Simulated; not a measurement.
**GeHCl+ (doublet): from Hartree-Fock to the top rungs, cc-pVDZ**

How much of the correlation energy of GeHCl+ (doublet) does each wave-function method recover here?

Program: an electronic-structure code, Gaussian basis. Level of theory: cc-pVDZ, core rule «outside noble gas», up to 19 orbitals frozen. These are calculated values, not measurements.

The runs, in order: UHF; CCSD(T) on ROHF; CCSD(T) on UHF; BCCD(T) on ROHF; CISD; CCSDT(Q) on ROHF; CCSDT(Q) on UHF; CCSDTQ on ROHF; CCSDTQ on UHF; CASSCF and MRCISD+Q, 11 electrons in 9 orbitals; CASSCF and MRCISD+Q(relaxed), 11 electrons in 9 orbitals; CASSCF and NEVPT2, 11 electrons in 9 orbitals.

8 further runs of the same task are left out: 2 for a known fault of the program, 6 set aside as unsound or not needed.

## 1. The system

The geometry is a PBE0/def2-TZVP stationary point (not a proven minimum) of the parent state, kept for this charge and spin. No spin-orbit coupling is included. The filled d shell of Ge may be among the frozen orbitals whatever the setting's name suggests; the logs give the count.

3 atoms, charge 1, spin multiplicity 2.

Atoms are counted from 1 here; the program's logs count them from 0.

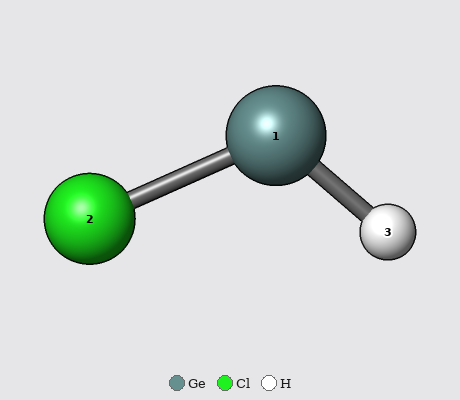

The geometry (germanium teal, chlorine green, hydrogen white); atoms are numbered from 1 in the order of the file.

In the tables R marks a restricted open-shell determinant and U an unrestricted one; 'valence' is the active space of 11 electrons in 9 orbitals; energies count from the table's Hartree-Fock row.

## 2. UHF

File in.yaml:

```yaml
crystal:
  periodic: [false, false, false]
  atoms:
    - {symbol: Ge, position_ang: [0.000000, -0.039179, 0.691027]}
    - {symbol: Cl, position_ang: [0.000000, 0.042088, -1.455820]}
    - {symbol: H, position_ang: [0.000000, 1.343123, 1.405821]}
basis:
  gaussian: {orbitals: cc-pVDZ}
total_charge: 1
magnetization: {spin_polarized: true, initial_magnetization: 1}
hamiltonian: {xc: hf}
output: {orbitals: {seedname: orbitals}}
```

Started as:

```sh
> dft run in.yaml --threads 1 --pin off --events-out ev --progress --plain --max-ram 3968MiB --backend cpu
```

The log of the run:

```text
Functional definition: HF
  name "HF"
  cite "Fock, Z. Phys. 61, 126 (1930) doi:10.1007/BF01340294"
  parent pbe
  exchange = exact_x
  correlation = 0
565 factors; integrals over basis functions are off by at most 1.2e-3 eV
mean field evaluation 1: about -68981.0716 eV, gradient 1.9e1 eV
mean field evaluation 2: about -68981.0740 eV, gradient 1.9e1 eV
mean field evaluation 4: about -68984.0772 eV, gradient 1.9e0 eV
mean field evaluation 8: about -68984.1545 eV, gradient 6.3e-3 eV
mean field evaluation 16: about -68982.6316 eV, gradient 6.9e0 eV
mean field -68984.15446936 eV, -2535.1209176098 hartree, gradient 1.1e-5 eV, S^2 0.769175; 1 other end points of the search recorded, 0 dependent functions left out
reference -68984.15446936 eV, -2535.1209176098 hartree; 25, 24 occupied and 25, 26 virtual orbitals, 565 factors
Total energy: -68984.15446936 eV, -2535.1209176098 hartree
```

Wall time 0.93 s (1 thread of AMD EPYC 7R13, shared host).

From the report: ⟨S²⟩ of the determinant 0.769 (pure doublet: 0.75).

## 3. CCSD(T) on ROHF

Edit in.yaml of step 2 so:

```diff
@@ -9,4 +9,3 @@
 total_charge: 1
-magnetization: {spin_polarized: true, initial_magnetization: 1}
-hamiltonian: {xc: hf}
-output: {orbitals: {seedname: orbitals}}
+magnetization: {spin_polarized: false, initial_magnetization: 1}
+correlation: {method: ccsd_t, electrons: outside_noble_gas}
```

The command is unchanged.

The log of the run, cut to the lines that bear on the results:

```text
Functional definition: HF
  name "HF"
  cite "Fock, Z. Phys. 61, 126 (1930) doi:10.1007/BF01340294"
  parent pbe
[...]
565 factors; integrals over basis functions are off by at most 1.2e-3 eV
[...]
mean field -68984.04298979 eV, -2535.1168208111 hartree, gradient 1.9e-6 eV, S^2 0.750000; 5 other end points of the search recorded, 0 dependent functions left out
determinant -68984.04298979 eV, -2535.1168208111 hartree, with singles and doubles -68990.07327768 eV, -2535.3384298035 hartree
determinant -68981.15356576 eV, -2535.0106364365 hartree, with singles and doubles -68987.06725674 eV, -2535.2279605715 hartree
determinant -68980.99587392 eV, -2535.0048413684 hartree, with singles and doubles -68987.39654756 eV, -2535.2400617858 hartree
determinant -68980.96514536 eV, -2535.0037121143 hartree, with singles and doubles -68987.05926113 eV, -2535.2276667382 hartree
19 core orbitals not correlated: weight in the atoms' cores, before any rotation towards them, 0.999 or more for the frozen orbitals, at most 0.001 for the correlated occupied ones
reference -68984.04298979 eV, -2535.1168208111 hartree; 6, 5 occupied and 25, 26 virtual orbitals, 565 factors
second order -5.27064627 eV of doubles, -0.04850067 eV of singles
cycle   1  -6.03118291 eV  change   -9.0e-4 eV  update   2.2e-3
[...]
cycle   8  -6.03267852 eV  change    1.1e-5 eV  update   6.9e-6
perturbative correction -0.18982503 eV, -0.0069759414 hartree
Total energy: -68990.26549334 eV, -2535.3454935988 hartree
```

Wall time 4.3 s (1 thread of AMD EPYC 7R13, shared host).

From the report: correlation -6.2225 eV; T1 0.033; largest double amplitude 0.05.

## 4. CCSD(T) on UHF

Edit in.yaml of step 3 so:

```diff
@@ -9,3 +9,3 @@
 total_charge: 1
-magnetization: {spin_polarized: false, initial_magnetization: 1}
+magnetization: {spin_polarized: true, initial_magnetization: 1}
 correlation: {method: ccsd_t, electrons: outside_noble_gas}
```

Same command.

The log of the run, cut to the lines that bear on the results:

```text
Functional definition: HF
  name "HF"
  cite "Fock, Z. Phys. 61, 126 (1930) doi:10.1007/BF01340294"
  parent pbe
[...]
565 factors; integrals over basis functions are off by at most 1.2e-3 eV
[...]
mean field -68984.15446936 eV, -2535.1209176098 hartree, gradient 5.9e-6 eV, S^2 0.769175; 2 other end points of the search recorded, 0 dependent functions left out
determinant -68984.15446936 eV, -2535.1209176098 hartree, with singles and doubles -68990.08122900 eV, -2535.3387220093 hartree
determinant -68981.27003355 eV, -2535.0149165487 hartree, with singles and doubles -68987.07027972 eV, -2535.2280716640 hartree
19 core orbitals not correlated: weight in the atoms' cores, before any rotation towards them, 0.999 or more for the frozen orbitals, at most 0.001 for the correlated occupied ones
reference -68984.15446936 eV, -2535.1209176098 hartree; 6, 5 occupied and 25, 26 virtual orbitals, 565 factors
second order -5.22696186 eV of doubles, -0.00000000 eV of singles
cycle   1  -5.92721240 eV  change   -4.5e-4 eV  update   1.8e-3
[...]
cycle   9  -5.92820209 eV  change    8.8e-7 eV  update   2.0e-6
perturbative correction -0.18639049 eV, -0.0068497243 hartree
Total energy: -68990.26906194 eV, -2535.3456247425 hartree
```

It took 3.5 s on 1 thread of AMD EPYC 7R13, shared host.

From the report: ⟨S²⟩ of the determinant 0.769 (pure doublet: 0.75); correlation -6.1146 eV; T1 0.026; largest double amplitude 0.05.

## 5. BCCD(T) on ROHF

Edit in.yaml of step 4 so:

```diff
@@ -9,3 +9,3 @@
 total_charge: 1
-magnetization: {spin_polarized: true, initial_magnetization: 1}
-correlation: {method: ccsd_t, electrons: outside_noble_gas}
+magnetization: {spin_polarized: false, initial_magnetization: 1}
+correlation: {method: bccd_t, electrons: outside_noble_gas}
```

Same command.

The log of the run, cut to the lines that bear on the results:

```text
Functional definition: HF
  name "HF"
  cite "Fock, Z. Phys. 61, 126 (1930) doi:10.1007/BF01340294"
  parent pbe
[...]
565 factors; integrals over basis functions are off by at most 1.2e-3 eV
[...]
mean field -68984.04298979 eV, -2535.1168208111 hartree, gradient 1.9e-6 eV, S^2 0.750000; 5 other end points of the search recorded, 0 dependent functions left out
determinant -68984.04298979 eV, -2535.1168208111 hartree, with singles and doubles -68990.07327768 eV, -2535.3384298035 hartree
determinant -68981.15356576 eV, -2535.0106364365 hartree, with singles and doubles -68987.06725674 eV, -2535.2279605715 hartree
determinant -68980.99587392 eV, -2535.0048413684 hartree, with singles and doubles -68987.39654756 eV, -2535.2400617858 hartree
determinant -68980.96514536 eV, -2535.0037121143 hartree, with singles and doubles -68987.05926113 eV, -2535.2276667382 hartree
19 core orbitals not correlated: weight in the atoms' cores, before any rotation towards them, 0.999 or more for the frozen orbitals, at most 0.001 for the correlated occupied ones
reference -68984.04298979 eV, -2535.1168208111 hartree; 6, 5 occupied and 25, 26 virtual orbitals, 565 factors
second order -5.27064627 eV of doubles, -0.04850067 eV of singles
cycle   1  -6.01645164 eV  change    1.4e-2 eV  update   1.7e-2
[...]
cycle  11  -6.01535189 eV  change   -1.4e-6 eV  update   7.7e-6
perturbative correction -0.20756553 eV, -0.0076278925 hartree
Total energy: -68990.26590721 eV, -2535.3455088082 hartree
```

Run time: 5 s. Hardware: 1 thread of AMD EPYC 7R13, shared host.

From the report: correlation -6.2229 eV; largest double amplitude 0.05.

## 6. CISD

Edit in.yaml of step 5 so:

```diff
@@ -10,2 +10,2 @@
 magnetization: {spin_polarized: false, initial_magnetization: 1}
-correlation: {method: bccd_t, electrons: outside_noble_gas}
+correlation: {active_space: {ras: {orbitals: [5, 1, 25], electrons: 11, max_holes: 2, max_particles: 2}, fixed_orbitals: true}}
```

The command is unchanged.

The log of the run:

```text
Functional definition: HF
  name "HF"
  cite "Fock, Z. Phys. 61, 126 (1930) doi:10.1007/BF01340294"
  parent pbe
  exchange = exact_x
  correlation = 0
565 factors; integrals over basis functions are off by at most 1.2e-3 eV
mean field evaluation 1: about -68981.0333 eV, gradient 2.6e1 eV
mean field evaluation 2: about -68981.0357 eV, gradient 2.6e1 eV
mean field evaluation 4: about -68983.8919 eV, gradient 2.7e0 eV
mean field evaluation 8: about -68984.0429 eV, gradient 1.0e-1 eV
mean field evaluation 16: about -68983.3071 eV, gradient 9.4e0 eV
mean field evaluation 32: about -68983.6554 eV, gradient 6.1e0 eV
mean field -68984.04298979 eV, -2535.1168208111 hartree, gradient 1.9e-6 eV, S^2 0.750000; 3 other end points of the search recorded, 0 dependent functions left out
reference -68984.04298979 eV, -2535.1168208111 hartree; 25, 24 occupied and 25, 26 virtual orbitals, 565 factors
state -68989.63386060 eV, -2535.3222815237 hartree
Total energy: -68989.63386060 eV, -2535.3222815237 hartree
```

Run time: 2.2 s. Hardware: 1 thread of AMD EPYC 7R13, shared host.

From the report: 21,528 determinants.

## 7. CCSDT(Q) on ROHF

Edit in.yaml of step 6 so:

```diff
@@ -10,2 +10,2 @@
 magnetization: {spin_polarized: false, initial_magnetization: 1}
-correlation: {active_space: {ras: {orbitals: [5, 1, 25], electrons: 11, max_holes: 2, max_particles: 2}, fixed_orbitals: true}}
+correlation: {method: ccsdt_q, electrons: outside_noble_gas}
```

The command is unchanged.

The log of the run, cut to the lines that bear on the results:

```text
Functional definition: HF
  name "HF"
  cite "Fock, Z. Phys. 61, 126 (1930) doi:10.1007/BF01340294"
  parent pbe
[...]
978 factors; integrals over basis functions are off by at most 2.2e-7 eV
[...]
mean field -68984.04316451 eV, -2535.1168272319 hartree, gradient 2.6e-6 eV, S^2 0.750000; 5 other end points of the search recorded, 0 dependent functions left out
[...]
determinant -68984.04316451 eV, -2535.1168272319 hartree, with singles and doubles -68990.07346431 eV, -2535.3384366619 hartree
determinant -68981.15374588 eV, -2535.0106430559 hartree, with singles and doubles -68987.06745499 eV, -2535.2279678572 hartree
determinant -68980.99605350 eV, -2535.0048479677 hartree, with singles and doubles -68987.39674292 eV, -2535.2400689655 hartree
determinant -68980.96531975 eV, -2535.0037185232 hartree, with singles and doubles -68987.05945718 eV, -2535.2276739429 hartree
19 core orbitals not correlated: weight in the atoms' cores, before any rotation towards them, 0.999 or more for the frozen orbitals, at most 0.001 for the correlated occupied ones
reference -68984.04316451 eV, -2535.1168272319 hartree; 6, 5 occupied and 25, 26 virtual orbitals, 978 factors
second order -5.27067174 eV of doubles, -0.04850103 eV of singles
cycle   1  -5.75878951 eV  change   -4.4e-1 eV  update   9.0e-2
[...]
cycle  19  -6.25285387 eV  change    1.2e-7 eV  update   1.3e-6
perturbative correction -0.01319271 eV, -0.0004848230 hartree
Total energy: -68990.30921108 eV, -2535.3471001962 hartree
```

Wall time 18 s (1 thread of AMD EPYC 7R13, shared host); peak memory 0.37 GiB.

From the report: correlation -6.2660 eV; T1 0.037; largest double amplitude 0.05.

## 8. CCSDT(Q) on UHF

Edit in.yaml of step 7 so:

```diff
@@ -9,3 +9,3 @@
 total_charge: 1
-magnetization: {spin_polarized: false, initial_magnetization: 1}
+magnetization: {spin_polarized: true, initial_magnetization: 1}
 correlation: {method: ccsdt_q, electrons: outside_noble_gas}
```

Same command.

The log of the run, cut to the lines that bear on the results:

```text
Functional definition: HF
  name "HF"
  cite "Fock, Z. Phys. 61, 126 (1930) doi:10.1007/BF01340294"
  parent pbe
[...]
978 factors; integrals over basis functions are off by at most 2.2e-7 eV
[...]
mean field -68984.15464530 eV, -2535.1209240754 hartree, gradient 1.8e-6 eV, S^2 0.769175; 2 other end points of the search recorded, 0 dependent functions left out
determinant -68984.15464530 eV, -2535.1209240754 hartree, with singles and doubles -68990.08141560 eV, -2535.3387288667 hartree
determinant -68981.27021390 eV, -2535.0149231767 hartree, with singles and doubles -68987.07047505 eV, -2535.2280788421 hartree
19 core orbitals not correlated: weight in the atoms' cores, before any rotation towards them, 0.999 or more for the frozen orbitals, at most 0.001 for the correlated occupied ones
reference -68984.15464530 eV, -2535.1209240754 hartree; 6, 5 occupied and 25, 26 virtual orbitals, 978 factors
second order -5.22698540 eV of doubles, -0.00000000 eV of singles
cycle   1  -5.66419338 eV  change   -4.4e-1 eV  update   8.8e-2
[...]
cycle  19  -6.14518770 eV  change    2.6e-7 eV  update   1.1e-6
perturbative correction -0.01806330 eV, -0.0006638139 hartree
Total energy: -68990.31789630 eV, -2535.3474193719 hartree
```

Wall time 15 s (1 thread of AMD EPYC 7R13, shared host); peak memory 0.29 GiB.

From the report: ⟨S²⟩ of the determinant 0.769 (pure doublet: 0.75); correlation -6.1633 eV; T1 0.029; largest double amplitude 0.05.

## 9. CCSDTQ on ROHF

Edit in.yaml of step 8 so:

```diff
@@ -9,3 +9,3 @@
 total_charge: 1
-magnetization: {spin_polarized: true, initial_magnetization: 1}
-correlation: {method: ccsdt_q, electrons: outside_noble_gas}
+magnetization: {spin_polarized: false, initial_magnetization: 1}
+correlation: {method: ccsdtq, electrons: outside_noble_gas}
```

Started as:

```sh
> dft run in.yaml --threads 2 --pin off --events-out ev --progress --plain --max-ram 23808MiB --backend cuda --devices 0, --max-vram 18GiB
```

The log of the run, cut to the lines that bear on the results:

```text
Functional definition: HF
  name "HF"
  cite "Fock, Z. Phys. 61, 126 (1930) doi:10.1007/BF01340294"
  parent pbe
[...]
978 factors; integrals over basis functions are off by at most 2.2e-7 eV
[...]
mean field -68984.04316451 eV, -2535.1168272319 hartree, gradient 2.6e-6 eV, S^2 0.750000; 5 other end points of the search recorded, 0 dependent functions left out
[...]
determinant -68984.04316451 eV, -2535.1168272319 hartree, with singles and doubles -68990.07346236 eV, -2535.3384365902 hartree
determinant -68981.15374588 eV, -2535.0106430559 hartree, with singles and doubles -68987.06745356 eV, -2535.2279678045 hartree
determinant -68980.99605350 eV, -2535.0048479677 hartree, with singles and doubles -68987.39674005 eV, -2535.2400688598 hartree
determinant -68980.96531975 eV, -2535.0037185232 hartree, with singles and doubles -68987.05945553 eV, -2535.2276738825 hartree
19 core orbitals not correlated: weight in the atoms' cores, before any rotation towards them, 0.999 or more for the frozen orbitals, at most 0.001 for the correlated occupied ones
reference -68984.04316451 eV, -2535.1168272319 hartree; 6, 5 occupied and 25, 26 virtual orbitals, 978 factors
second order -5.27067174 eV of doubles, -0.04850103 eV of singles
cycle   1  -5.75879191 eV  change   -4.4e-1 eV  update   9.0e-2
[...]
cycle  21  -6.26777963 eV  change    6.6e-7 eV  update   1.0e-6
Total energy: -68990.31094414 eV, -2535.3471638849 hartree
```

Wall time 1.8 min (1 × H100 (card shared with other runs) with 2 threads of AMD EPYC 7R13, shared host); peak host memory 0.9 GiB.

From the report: correlation -6.2678 eV; T1 0.036; largest double amplitude 0.05.

## 10. CCSDTQ on UHF

Edit in.yaml of step 9 so:

```diff
@@ -9,3 +9,3 @@
 total_charge: 1
-magnetization: {spin_polarized: false, initial_magnetization: 1}
+magnetization: {spin_polarized: true, initial_magnetization: 1}
 correlation: {method: ccsdtq, electrons: outside_noble_gas}
```

Launched as before.

The log of the run, cut to the lines that bear on the results:

```text
Functional definition: HF
  name "HF"
  cite "Fock, Z. Phys. 61, 126 (1930) doi:10.1007/BF01340294"
  parent pbe
[...]
978 factors; integrals over basis functions are off by at most 2.2e-7 eV
[...]
mean field -68984.15464530 eV, -2535.1209240754 hartree, gradient 1.8e-6 eV, S^2 0.769175; 2 other end points of the search recorded, 0 dependent functions left out
determinant -68984.15464530 eV, -2535.1209240754 hartree, with singles and doubles -68990.08141336 eV, -2535.3387287843 hartree
determinant -68981.27021390 eV, -2535.0149231767 hartree, with singles and doubles -68987.07047277 eV, -2535.2280787584 hartree
19 core orbitals not correlated: weight in the atoms' cores, before any rotation towards them, 0.999 or more for the frozen orbitals, at most 0.001 for the correlated occupied ones
reference -68984.15464530 eV, -2535.1209240754 hartree; 6, 5 occupied and 25, 26 virtual orbitals, 978 factors
second order -5.22698540 eV of doubles, -0.00000000 eV of singles
cycle   1  -5.66419569 eV  change   -4.4e-1 eV  update   8.8e-2
[...]
cycle  21  -6.16006565 eV  change    7.8e-7 eV  update   9.6e-7
Total energy: -68990.31471095 eV, -2535.3473023126 hartree
```

Run time: 2.1 min. Hardware: 1 × H100 (card shared with other runs) with 2 threads of AMD EPYC 7R13, shared host; peak host memory 0.9 GiB.

From the report: ⟨S²⟩ of the determinant 0.769 (pure doublet: 0.75); correlation -6.1601 eV; T1 0.028; largest double amplitude 0.05.

## 11. CASSCF and MRCISD+Q, 11 electrons in 9 orbitals

Edit in.yaml of step 10 so:

```diff
@@ -9,3 +9,3 @@
 total_charge: 1
-magnetization: {spin_polarized: true, initial_magnetization: 1}
-correlation: {method: ccsdtq, electrons: outside_noble_gas}
+magnetization: {spin_polarized: false, initial_magnetization: 1}
+correlation: {method: fic_mrcisd_q, electrons: outside_noble_gas, active_space: {window: {electrons: 11, orbitals: 9}, shells: [{species: Cl, l: s, shell: 3}, {species: Cl, l: p, shell: 3}, {species: Ge, l: s, shell: 4}, {species: Ge, l: p, shell: 4}, {species: H, l: s, shell: 1}]}}
```

Started as:

```sh
> dft run in.yaml --threads 1 --pin off --events-out ev --progress --plain --max-ram 3968MiB --backend cpu
```

The log of the run, cut to the lines that bear on the results:

```text
Functional definition: HF
  name "HF"
  cite "Fock, Z. Phys. 61, 126 (1930) doi:10.1007/BF01340294"
  parent pbe
[...]
978 factors; integrals over basis functions are off by at most 2.2e-7 eV
[...]
mean field -68984.04316451 eV, -2535.1168272319 hartree, gradient 2.6e-6 eV, S^2 0.750000; 2 other end points of the search recorded, 0 dependent functions left out
reference -68984.04316451 eV, -2535.1168272319 hartree; 25, 24 occupied and 25, 26 virtual orbitals, 978 factors
state -68985.62887243 eV, -2535.1751009233 hartree
contracted CI cycle   1: correlation 0.00000000 eV, 0.0000000000 hartree, residual 1.72e1 eV
contracted CI cycle   2: correlation -4.15835492 eV, -0.1528167248 hartree, residual 3.37e0 eV
contracted CI cycle   3: correlation -4.32892853 eV, -0.1590851891 hartree, residual 7.28e-1 eV
contracted CI cycle   4: correlation -4.33770322 eV, -0.1594076533 hartree, residual 1.85e-1 eV
contracted CI cycle   5: correlation -4.33824919 eV, -0.1594277172 hartree, residual 4.84e-2 eV
contracted CI cycle   6: correlation -4.33828895 eV, -0.1594291783 hartree, residual 1.45e-2 eV
contracted CI cycle   7: correlation -4.33829249 eV, -0.1594293084 hartree, residual 4.27e-3 eV
contracted CI cycle   8: correlation -4.33829279 eV, -0.1594293194 hartree, residual 1.09e-3 eV
state -68985.62887243 eV, -2535.1751009233 hartree; corrected -68990.27467543 eV, -2535.3458310343 hartree
Total energy: -68990.27467543 eV, -2535.3458310343 hartree
Checks for a lower state left out: starts, orbital_swaps
```

Run time: 7 s. Hardware: 1 thread of AMD EPYC 7R13, shared host; peak memory 0.37 GiB.

From the report: 5,292 determinants; active occupations 2.00, 1.99, 1.98, 1.98, 1.96, 1.01, 0.04, 0.03, 0.02.

(Part 1 of 2 ends here.)
